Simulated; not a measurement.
# Electron bands of Ca₆Cd₅

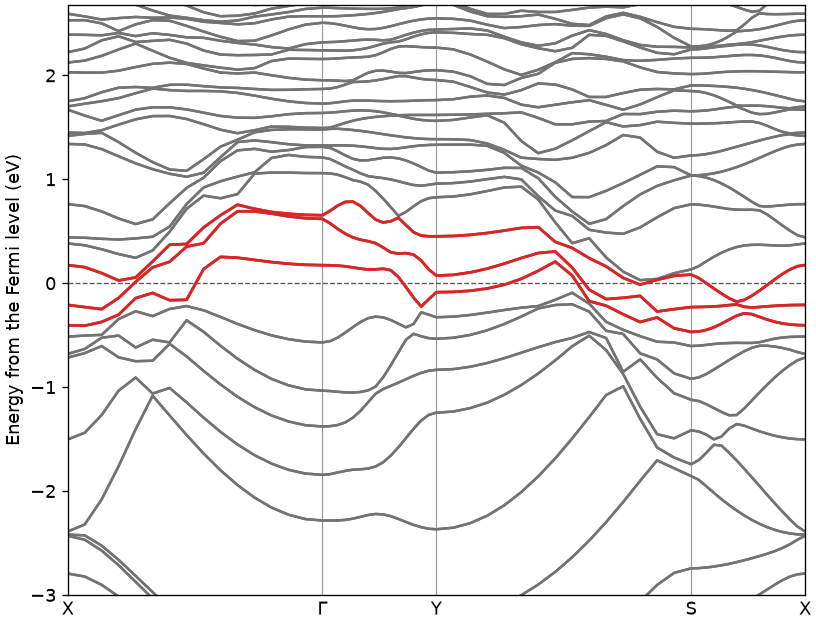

A slab with the composition Ca₆Cd₅, 8.2 Å thick, with a = 3.809 Å and b = 8.518 Å in the plane. The bands below were computed with PBEsol and spin–orbit coupling (a plane-wave cutoff of 420 eV and 10 × 6 × 1 k-points). Zero is the Fermi level.

Three bands cross the Fermi level on these lines, each for both spins, so there is no gap. The lowest of them runs from −0.47 eV at S to 0.25 eV between Γ and X (about 40 % of the way from Γ). Another, higher up, runs from −0.27 eV between S and Y (about 13 % of the way from S) to 0.69 eV between Γ and X (about 33 % of the way from Γ).

Run time: 32 min on 4 threads of Arm Neoverse V1, shared host (SCF and bands, PBEsol, spin-orbit, Ca6Cd5, 11 atoms, k-mesh 10×6×1, cutoff 420 eV).
